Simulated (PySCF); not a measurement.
# C₂H₇Sb: a look at the electrons, part 3 of 3

For C₂H₇Sb, the scripts below analyse its density (charges, bond critical points, surface potential), see where an electron leaves and enters and measure its response to a uniform field.

PySCF 2.14.0; Gaussian basis, gas phase. The steps go on from the part before.

## (6) Response to an electric field (wB97X/def2-tzvp)

Contents of input.py:

```python
import numpy as np
from pyscf import gto, scf, dft
from pyscf.scf import atom_ks, atom_hf
from scipy.linalg import block_diag

def solve(mol, dm0=None, hcore=None):
    mf = (dft.UKS if mol.spin else dft.RKS)(mol, xc='wb97x')
    mf.grids.level = 3
    mf = mf.density_fit(auxbasis='def2-universal-jkfit')
    mf.conv_tol, mf.max_cycle = 1e-8, 80
    if hcore is not None:
        mf.get_hcore = lambda *args: hcore
    mf.kernel(dm0)
    if not mf.converged:
        mf = mf.newton().run(mf.mo_coeff, mf.mo_occ, max_cycle=30)
    assert mf.converged, 'SCF not converged'
    return mf

mol = gto.M(atom='''
C     -1.57548     1.08156    -0.00720
Sb     0.00002    -0.40088     0.03567
C      1.57537     1.08166    -0.00720
H     -2.51664     0.61315    -0.27019
H     -1.34092     1.85041    -0.73468
H     -1.67353     1.53444     0.97330
H      0.00005    -0.53065    -1.66971
H      1.34076     1.85050    -0.73467
H      2.51656     0.61331    -0.27018
H      1.67339     1.53455     0.97330
''', basis='def2-tzvp', ecp={'Sb': 'def2-tzvp'}, charge=0, spin=0, verbose=4)
field = np.array([0.004, 0.0, 0.0])  # atomic units
mol.set_common_orig(mol.atom_charges() @ mol.atom_coords() / mol.atom_charges().sum())
mf = solve(mol)
out = dict(dm0=mf.make_rdm1(), d0=mf.dip_moment(unit='AU'), e0=mf.e_tot)
for name, sign in (('p', 1), ('m', -1)):
    h = mf.get_hcore() + sign * np.einsum('x,xij->ij', field, mol.intor('int1e_r'))
    mi = solve(mol, mf.make_rdm1(), h)
    out.update({'dm' + name: mi.make_rdm1(), 'd' + name: mi.dip_moment(unit='AU'), 'e' + name: mi.e_tot})
# spherically averaged free atoms, for the promolecule
atom_ks.AtomSphAverageRKS.init_guess_by_vsap = lambda self, mol=None: self.init_guess_by_minao(mol)  # core potentials
atm = atom_ks.get_atm_nrks(mol, xc='wb97x')
pro = block_diag(*[(atm[a[0]][2] * atm[a[0]][3]) @ atm[a[0]][2].T for a in mol._atom])
np.savez('result.npz', pro=pro, **out)
```

On the command line:

```bash
$ OMP_NUM_THREADS=1 python input.py
```

Log:

```text
[ENV] PYSCF_TMPDIR <dir>
[ENV] PYSCF_MAX_MEMORY 2200
[INPUT] verbose = 4
[INPUT] num. atoms = 10
[INPUT] num. electrons = 42
[INPUT] charge = 0
[INPUT] spin (= nelec alpha-beta = 2S) = 0
[INPUT] symmetry False subgroup None
[INPUT] Mole.unit = angstrom
[INPUT] Symbol           X                Y                Z      unit          X                Y                Z       unit  Magmom
[INPUT]  1 C     -1.575480000000   1.081560000000  -0.007200000000 AA   -2.977225714730   2.043852187285  -0.013606028097 Bohr   0.0
[INPUT]  2 Sb     0.000020000000  -0.400880000000   0.035670000000 AA    0.000037794522  -0.757553408816   0.067406530863 Bohr   0.0
[INPUT]  3 C      1.575370000000   1.081660000000  -0.007200000000 AA    2.977017844856   2.044041159897  -0.013606028097 Bohr   0.0
[INPUT]  4 H     -2.516640000000   0.613150000000  -0.270190000000 AA   -4.755760354125   1.158685573277  -0.510585101596 Bohr   0.0
[INPUT]  5 H     -1.340920000000   1.850410000000  -0.734680000000 AA   -2.533971554952   3.496768118156  -1.388343989195 Bohr   0.0
[INPUT]  6 H     -1.673530000000   1.534440000000   0.973300000000 AA   -3.162513361243   2.899671354578   1.839270437039 Bohr   0.0
[INPUT]  7 H      0.000050000000  -0.530650000000  -1.669710000000 AA    0.000094486306  -1.002783168000  -3.155294607448 Bohr   0.0
[INPUT]  8 H      1.340760000000   1.850500000000  -0.734670000000 AA    2.533669198772   3.496938193508  -1.388325091934 Bohr   0.0
[INPUT]  9 H      2.516560000000   0.613310000000  -0.270180000000 AA    4.755609176035   1.158987929457  -0.510566204335 Bohr   0.0
[INPUT] 10 H      1.673390000000   1.534550000000   0.973300000000 AA    3.162248799586   2.899879224451   1.839270437039 Bohr   0.0

nuclear repulsion = 136.753503745059
number of shells = 66
number of NR pGTOs = 239
number of NR cGTOs = 154
basis = def2-tzvp
ecp = {'Sb': 'def2-tzvp'}

******** <class 'pyscf.df.df_jk.DFRKS'> ********
method = DFRKS
initial guess = minao
damping factor = 0
level_shift factor = 0
DIIS = <class 'pyscf.scf.diis.CDIIS'>
diis_start_cycle = 1
diis_space = 8
diis_damp = 0
SCF conv_tol = 1e-08
SCF conv_tol_grad = None
SCF max_cycles = 80
direct_scf = False
XC library pyscf.dft.libxc version 7.0.0
    S. Lehtola, C. Steigemann, M. J.T. Oliveira, and M. A.L. Marques.,  SoftwareX 7, 1–5 (2018)
XC functionals = wb97x
    J.-D. Chai and M. Head-Gordon.,  J. Chem. Phys. 128, 084106 (2008)
radial grids:
    Treutler-Ahlrichs [JCP 102, 346 (1995); DOI:10.1063/1.469408] (M4) radial grids

becke partition: Becke, JCP 88, 2547 (1988); DOI:10.1063/1.454033
pruning grids: <function nwchem_prune at 0xf0247aa57100>
grids dens level: 3
symmetrized grids: False
atomic radii adjust function: <function treutler_atomic_radii_adjust at 0xf0247aa57060>
small_rho_cutoff = 0
Set gradient conv threshold to 0.0001
Initial guess from minao.
tot grids = 118856
******** <class 'pyscf.df.df.DF'> ********
auxbasis = def2-universal-jkfit
******** <class 'pyscf.df.df.DF'> ********
auxbasis = auxmol.basis = def2-universal-jkfit
init E= -282.077342898594
  HOMO = -0.722006511419431  LUMO = -0.450316693616415  gap/eV = 7.39306
cycle= 1 E= -319.403432704306  delta_E= -37.3  |g|= 2.65  |ddm|= 15.6
  HOMO = -0.0175909274219492  LUMO = 0.102745992791339  gap/eV = 3.27453
cycle= 2 E= -319.95456326679  delta_E= -0.551  |g|= 2.39  |ddm|= 6.13
  HOMO = -0.274305505104541  LUMO = 0.0824634108098911  gap/eV = 9.70818
cycle= 3 E= -320.712913066947  delta_E= -0.758  |g|= 0.106  |ddm|= 2.28
  HOMO = -0.333480354771236  LUMO = 0.05950166626833  gap/eV = 10.69359
cycle= 4 E= -320.716759887511  delta_E= -0.00385  |g|= 0.0358  |ddm|= 0.263
  HOMO = -0.327351837285619  LUMO = 0.065600322304084  gap/eV = 10.69277
cycle= 5 E= -320.717141643758  delta_E= -0.000382  |g|= 0.0139  |ddm|= 0.0488
  HOMO = -0.327048366886311  LUMO = 0.0660049835576394  gap/eV = 10.69553
cycle= 6 E= -320.717214776755  delta_E= -7.31e-05  |g|= 0.0044  |ddm|= 0.0223
  HOMO = -0.327564542716384  LUMO = 0.065849880353312  gap/eV = 10.70535
cycle= 7 E= -320.717224350539  delta_E= -9.57e-06  |g|= 0.000842  |ddm|= 0.0112
  HOMO = -0.327673212905925  LUMO = 0.0658743127150115  gap/eV = 10.70897
cycle= 8 E= -320.717224870778  delta_E= -5.2e-07  |g|= 0.000302  |ddm|= 0.00326
  HOMO = -0.327664806544917  LUMO = 0.0658889038694397  gap/eV = 10.70914
cycle= 9 E= -320.717224903871  delta_E= -3.31e-08  |g|= 6.13e-05  |ddm|= 0.000838
  HOMO = -0.32766741358019  LUMO = 0.0658893719080402  gap/eV = 10.70923
cycle= 10 E= -320.717224906717  delta_E= -2.85e-09  |g|= 1.5e-05  |ddm|= 0.000335
  HOMO = -0.327668274241141  LUMO = 0.0658890011434258  gap/eV = 10.70924
Extra cycle  E= -320.717224906916  delta_E= -2e-10  |g|= 6.3e-06  |ddm|= 8.11e-05
converged SCF energy = -320.717224906916
Dipole moment(X, Y, Z, A.U.):  0.00002,  0.23762,  0.09312

******** <class 'pyscf.df.df_jk.DFRKS'> ********
method = DFRKS
initial guess = minao
damping factor = 0
level_shift factor = 0
DIIS = <class 'pyscf.scf.diis.CDIIS'>
diis_start_cycle = 1
diis_space = 8
diis_damp = 0
SCF conv_tol = 1e-08
SCF conv_tol_grad = None
SCF max_cycles = 80
direct_scf = False
XC library pyscf.dft.libxc version 7.0.0
    S. Lehtola, C. Steigemann, M. J.T. Oliveira, and M. A.L. Marques.,  SoftwareX 7, 1–5 (2018)
XC functionals = wb97x
    J.-D. Chai and M. Head-Gordon.,  J. Chem. Phys. 128, 084106 (2008)
radial grids:
    Treutler-Ahlrichs [JCP 102, 346 (1995); DOI:10.1063/1.469408] (M4) radial grids

becke partition: Becke, JCP 88, 2547 (1988); DOI:10.1063/1.454033
pruning grids: <function nwchem_prune at 0xf0247aa57100>
grids dens level: 3
symmetrized grids: False
atomic radii adjust function: <function treutler_atomic_radii_adjust at 0xf0247aa57060>
small_rho_cutoff = 0
Overwritten attributes  get_hcore  of <class 'pyscf.df.df_jk.DFRKS'>
Set gradient conv threshold to 0.0001
tot grids = 118856
******** <class 'pyscf.df.df.DF'> ********
auxbasis = def2-universal-jkfit
******** <class 'pyscf.df.df.DF'> ********
auxbasis = auxmol.basis = def2-universal-jkfit
init E= -320.717224966939
  HOMO = -0.327580677071188  LUMO = 0.0643371960022154  gap/eV = 10.66463
cycle= 1 E= -320.717737519044  delta_E= -0.000513  |g|= 0.0181  |ddm|= 0.09
  HOMO = -0.327708736033282  LUMO = 0.064885566424477  gap/eV = 10.68304
cycle= 2 E= -320.717780826508  delta_E= -4.33e-05  |g|= 0.0142  |ddm|= 0.0315
  HOMO = -0.327701087120463  LUMO = 0.0647758078957323  gap/eV = 10.67984
cycle= 3 E= -320.717819464243  delta_E= -3.86e-05  |g|= 0.00178  |ddm|= 0.0104
  HOMO = -0.327714125676991  LUMO = 0.0647899159199761  gap/eV = 10.68058
cycle= 4 E= -320.717821466662  delta_E= -2e-06  |g|= 0.000716  |ddm|= 0.00678
  HOMO = -0.327718661729824  LUMO = 0.0647814750498867  gap/eV = 10.68047
cycle= 5 E= -320.7178217807  delta_E= -3.14e-07  |g|= 0.000184  |ddm|= 0.00296
  HOMO = -0.327719004390749  LUMO = 0.064783037341676  gap/eV = 10.68052
cycle= 6 E= -320.717821802188  delta_E= -2.15e-08  |g|= 4.55e-05  |ddm|= 0.000598
  HOMO = -0.327719300268516  LUMO = 0.0647820656298021  gap/eV = 10.68051
cycle= 7 E= -320.717821804632  delta_E= -2.44e-09  |g|= 1.05e-05  |ddm|= 0.000215
  HOMO = -0.327719132876261  LUMO = 0.0647823956739857  gap/eV = 10.68051
Extra cycle  E= -320.717821804734  delta_E= -1.01e-10  |g|= 4.94e-06  |ddm|= 3.21e-05
converged SCF energy = -320.717821804734
Dipole moment(X, Y, Z, A.U.):  0.29847,  0.23831,  0.09290

******** <class 'pyscf.df.df_jk.DFRKS'> ********
method = DFRKS
initial guess = minao
damping factor = 0
level_shift factor = 0
DIIS = <class 'pyscf.scf.diis.CDIIS'>
diis_start_cycle = 1
diis_space = 8
diis_damp = 0
SCF conv_tol = 1e-08
SCF conv_tol_grad = None
SCF max_cycles = 80
direct_scf = False
XC library pyscf.dft.libxc version 7.0.0
    S. Lehtola, C. Steigemann, M. J.T. Oliveira, and M. A.L. Marques.,  SoftwareX 7, 1–5 (2018)
XC functionals = wb97x
    J.-D. Chai and M. Head-Gordon.,  J. Chem. Phys. 128, 084106 (2008)
radial grids:
    Treutler-Ahlrichs [JCP 102, 346 (1995); DOI:10.1063/1.469408] (M4) radial grids

becke partition: Becke, JCP 88, 2547 (1988); DOI:10.1063/1.454033
pruning grids: <function nwchem_prune at 0xf0247aa57100>
grids dens level: 3
symmetrized grids: False
atomic radii adjust function: <function treutler_atomic_radii_adjust at 0xf0247aa57060>
small_rho_cutoff = 0
Set gradient conv threshold to 0.0001
tot grids = 118856
******** <class 'pyscf.df.df.DF'> ********
auxbasis = def2-universal-jkfit
******** <class 'pyscf.df.df.DF'> ********
auxbasis = auxmol.basis = def2-universal-jkfit
init E= -320.717224846893
  HOMO = -0.327580819492216  LUMO = 0.0643366180433638  gap/eV = 10.66462
cycle= 1 E= -320.717737399045  delta_E= -0.000513  |g|= 0.0181  |ddm|= 0.09
  HOMO = -0.327708661178724  LUMO = 0.0648851270882051  gap/eV = 10.68302
cycle= 2 E= -320.717780706482  delta_E= -4.33e-05  |g|= 0.0142  |ddm|= 0.0315
  HOMO = -0.327700995972425  LUMO = 0.0647753958733049  gap/eV = 10.67983
cycle= 3 E= -320.71781934391  delta_E= -3.86e-05  |g|= 0.00178  |ddm|= 0.0104
  HOMO = -0.327714047653577  LUMO = 0.064789475296791  gap/eV = 10.68056
cycle= 4 E= -320.717821346334  delta_E= -2e-06  |g|= 0.000716  |ddm|= 0.00678
  HOMO = -0.327718569545329  LUMO = 0.064781043896873  gap/eV = 10.68046
cycle= 5 E= -320.717821660371  delta_E= -3.14e-07  |g|= 0.000184  |ddm|= 0.00296
  HOMO = -0.327718910521535  LUMO = 0.0647826057431741  gap/eV = 10.68051
cycle= 6 E= -320.717821681858  delta_E= -2.15e-08  |g|= 4.55e-05  |ddm|= 0.000598
  HOMO = -0.327719207187364  LUMO = 0.064781633135337  gap/eV = 10.68049
cycle= 7 E= -320.717821684306  delta_E= -2.45e-09  |g|= 1.05e-05  |ddm|= 0.000215
  HOMO = -0.327719039307556  LUMO = 0.0647819632825868  gap/eV = 10.68050
Extra cycle  E= -320.717821684403  delta_E= -9.74e-11  |g|= 4.93e-06  |ddm|= 3.21e-05
converged SCF energy = -320.717821684403
Dipole moment(X, Y, Z, A.U.): -0.29844,  0.23832,  0.09290
Spherically averaged atomic KS for {'Sb', 'H', 'C'}

******** <class 'pyscf.scf.atom_ks.AtomSphAverageRKS'> ********
method = AtomSphAverageRKS
initial guess = vsap
damping factor = 0
level_shift factor = 0
diis_start_cycle = 1
diis_space = 12
SCF conv_tol = 1e-09
SCF conv_tol_grad = None
SCF max_cycles = 50
direct_scf = True
direct_scf_tol = 1e-13
XC library pyscf.dft.libxc version 7.0.0
    S. Lehtola, C. Steigemann, M. J.T. Oliveira, and M. A.L. Marques.,  SoftwareX 7, 1–5 (2018)
XC functionals = wb97x
    J.-D. Chai and M. Head-Gordon.,  J. Chem. Phys. 128, 084106 (2008)
radial grids:
    Treutler-Ahlrichs [JCP 102, 346 (1995); DOI:10.1063/1.469408] (M4) radial grids

becke partition: Becke, JCP 88, 2547 (1988); DOI:10.1063/1.454033
pruning grids: <function nwchem_prune at 0xf0247aa57100>
grids dens level: 3
symmetrized grids: False
atomic radii adjust function: <function treutler_atomic_radii_adjust at 0xf0247aa57060>
User specified grid scheme (100, 434)
small_rho_cutoff = 0
Set gradient conv threshold to 3.16228e-05
tot grids = 24752
init E= 99.1781833125333
cycle= 1 E= 99.1578827635428  delta_E= -0.0203  |g|=    0  |ddm|= 0.294
cycle= 2 E= 99.1550968987226  delta_E= -0.00279  |g|=    0  |ddm|= 0.138
cycle= 3 E= 99.1545276029529  delta_E= -0.000569  |g|=    0  |ddm|= 0.0536
cycle= 4 E= 99.1544038841904  delta_E= -0.000124  |g|=    0  |ddm|= 0.027
cycle= 5 E= 99.1543766832793  delta_E= -2.72e-05  |g|=    0  |ddm|= 0.0123
cycle= 6 E= 99.1543706921998  delta_E= -5.99e-06  |g|=    0  |ddm|= 0.00583
cycle= 7 E= 99.1543693719175  delta_E= -1.32e-06  |g|=    0  |ddm|= 0.00272
cycle= 8 E= 99.1543690809563  delta_E= -2.91e-07  |g|=    0  |ddm|= 0.00128
cycle= 9 E= 99.1543690168316  delta_E= -6.41e-08  |g|=    0  |ddm|= 0.000601
cycle= 10 E= 99.1543690026994  delta_E= -1.41e-08  |g|=    0  |ddm|= 0.000282
cycle= 11 E= 99.1543689995848  delta_E= -3.11e-09  |g|=    0  |ddm|= 0.000132
cycle= 12 E= 99.1543689987286  delta_E= -8.56e-10  |g|=    0  |ddm|= 3.53e-05
Extra cycle  E= 99.1543689987097  delta_E= -1.88e-11  |g|=    0  |ddm|= 1.03e-05
Atomic HF for atom  C  converged. SCF energy = 99.1543689987097

******** <class 'pyscf.scf.atom_ks.AtomSphAverageRKS'> ********
method = AtomSphAverageRKS
initial guess = vsap
damping factor = 0
level_shift factor = 0
diis_start_cycle = 1
diis_space = 12
SCF conv_tol = 1e-09
SCF conv_tol_grad = None
SCF max_cycles = 50
direct_scf = True
direct_scf_tol = 1e-13
XC library pyscf.dft.libxc version 7.0.0
    S. Lehtola, C. Steigemann, M. J.T. Oliveira, and M. A.L. Marques.,  SoftwareX 7, 1–5 (2018)
XC functionals = wb97x
    J.-D. Chai and M. Head-Gordon.,  J. Chem. Phys. 128, 084106 (2008)
radial grids:
    Treutler-Ahlrichs [JCP 102, 346 (1995); DOI:10.1063/1.469408] (M4) radial grids

becke partition: Becke, JCP 88, 2547 (1988); DOI:10.1063/1.454033
pruning grids: <function nwchem_prune at 0xf0247aa57100>
grids dens level: 3
symmetrized grids: False
atomic radii adjust function: <function treutler_atomic_radii_adjust at 0xf0247aa57060>
User specified grid scheme (100, 434)
small_rho_cutoff = 0
Set gradient conv threshold to 3.16228e-05
tot grids = 22968
init E= -64.8854276601109
cycle= 1 E= -102.548824586322  delta_E= -37.7  |g|=    0  |ddm|= 14.5
cycle= 2 E= -102.968256466353  delta_E= -0.419  |g|=    0  |ddm|= 4.81
cycle= 3 E= -103.259544109082  delta_E= -0.291  |g|=    0  |ddm|= 2.02
cycle= 4 E= -103.276879424822  delta_E= -0.0173  |g|=    0  |ddm|= 0.89
cycle= 5 E= -103.287400197488  delta_E= -0.0105  |g|=    0  |ddm|= 0.417
cycle= 6 E= -103.288021746725  delta_E= -0.000622  |g|=    0  |ddm|= 0.163
cycle= 7 E= -103.288389478743  delta_E= -0.000368  |g|=    0  |ddm|= 0.0795
cycle= 8 E= -103.288411276435  delta_E= -2.18e-05  |g|=    0  |ddm|= 0.0301
cycle= 9 E= -103.288424107646  delta_E= -1.28e-05  |g|=    0  |ddm|= 0.0149
cycle= 10 E= -103.288424869279  delta_E= -7.62e-07  |g|=    0  |ddm|= 0.00561
cycle= 11 E= -103.28842531718  delta_E= -4.48e-07  |g|=    0  |ddm|= 0.00279
cycle= 12 E= -103.288425343775  delta_E= -2.66e-08  |g|=    0  |ddm|= 0.00105
cycle= 13 E= -103.288425359413  delta_E= -1.56e-08  |g|=    0  |ddm|= 0.000522
cycle= 14 E= -103.288425360341  delta_E= -9.29e-10  |g|=    0  |ddm|= 0.000195
Extra cycle  E= -103.288425360705  delta_E= -3.64e-10  |g|=    0  |ddm|= 0.000122
Atomic HF for atom  Sb  converged. SCF energy = -103.288425360705

******** <class 'pyscf.scf.atom_ks.AtomSphAverageRKS'> ********
method = AtomSphAverageRKS
initial guess = vsap
damping factor = 0
level_shift factor = 0
diis_start_cycle = 1
diis_space = 12
SCF conv_tol = 1e-09
SCF conv_tol_grad = None
SCF max_cycles = 50
direct_scf = True
direct_scf_tol = 1e-13
XC library pyscf.dft.libxc version 7.0.0
    S. Lehtola, C. Steigemann, M. J.T. Oliveira, and M. A.L. Marques.,  SoftwareX 7, 1–5 (2018)
XC functionals = wb97x
    J.-D. Chai and M. Head-Gordon.,  J. Chem. Phys. 128, 084106 (2008)
radial grids:
    Treutler-Ahlrichs [JCP 102, 346 (1995); DOI:10.1063/1.469408] (M4) radial grids

becke partition: Becke, JCP 88, 2547 (1988); DOI:10.1063/1.454033
pruning grids: <function nwchem_prune at 0xf0247aa57100>
grids dens level: 3
symmetrized grids: False
atomic radii adjust function: <function treutler_atomic_radii_adjust at 0xf0247aa57060>
User specified grid scheme (100, 434)
small_rho_cutoff = 0
Set gradient conv threshold to 3.16228e-05
tot grids = 26240
init E= 136.381037840409
cycle= 1 E= 136.361777122189  delta_E= -0.0193  |g|=    0  |ddm|= 0.222
cycle= 2 E= 136.361633455353  delta_E= -0.000144  |g|=    0  |ddm|= 0.0314
cycle= 3 E= 136.361629860034  delta_E= -3.6e-06  |g|=    0  |ddm|= 0.00502
cycle= 4 E= 136.361629768488  delta_E= -9.15e-08  |g|=    0  |ddm|= 0.000799
cycle= 5 E= 136.361629766173  delta_E= -2.32e-09  |g|=    0  |ddm|= 0.000127
cycle= 6 E= 136.361629766133  delta_E= -4.01e-11  |g|=    0  |ddm|= 1.02e-05
Extra cycle  E= 136.361629766113  delta_E= -1.94e-11  |g|=    0  |ddm|= 1.16e-05
Atomic HF for atom  H  converged. SCF energy = 136.361629766113
```

Run time: 52 s. Hardware: 1 thread of Arm Neoverse V1, shared host; peak memory 0.78 GiB.

## (7) Analysis of result.npz

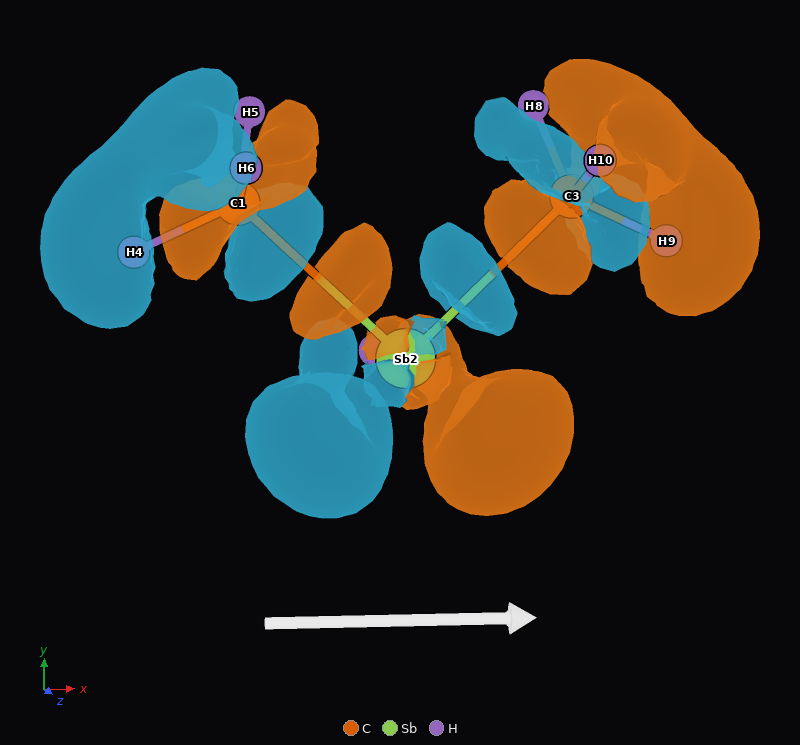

Change of the electron density in a uniform field of 0.21 V/Å along +x (arrow), surfaces at ±0.002 e/Å³ (light blue: gain, orange: loss).

**What dipole is induced, and what polarisability does it imply?**

The induced dipole is 0.76 D (along the field); α along this axis, from the fields in both directions, is 75 bohr³ (11.1 Å³).

**Which atoms gain and lose the most charge?**

Electrons gather most on H4 (Hirshfeld charge changes by −0.010 e) and leave H9 most (+0.009 e); 0.063 electrons are displaced in all.

## (8) Summary of results

The summary covers parts 1 to 3.

| quantity | value |
| --- | --- |
| dipole moment (wB97X/def2-tzvp) | 0.65 D |
| HOMO, LUMO (wB97X/def2-tzvp) | -8.92, 1.79 eV |
| vertical ionisation energy (wB97X/def2-tzvp) | 8.93 eV |
| polarisability along the field (wB97X/def2-tzvp) | 74.6 bohr³ |

What this shows: At wB97X/def2-tzvp: The highest Hirshfeld charge is on Sb2 (+0.30 e), the lowest on C1 and C3 (−0.22 e). The ionisation energy from two SCF runs, 8.93 eV, lies 0.0 eV above −ε(HOMO) = 8.92 eV of the same level, wB97X/def2-tzvp. All values hold at the given geometry, in the gas phase.
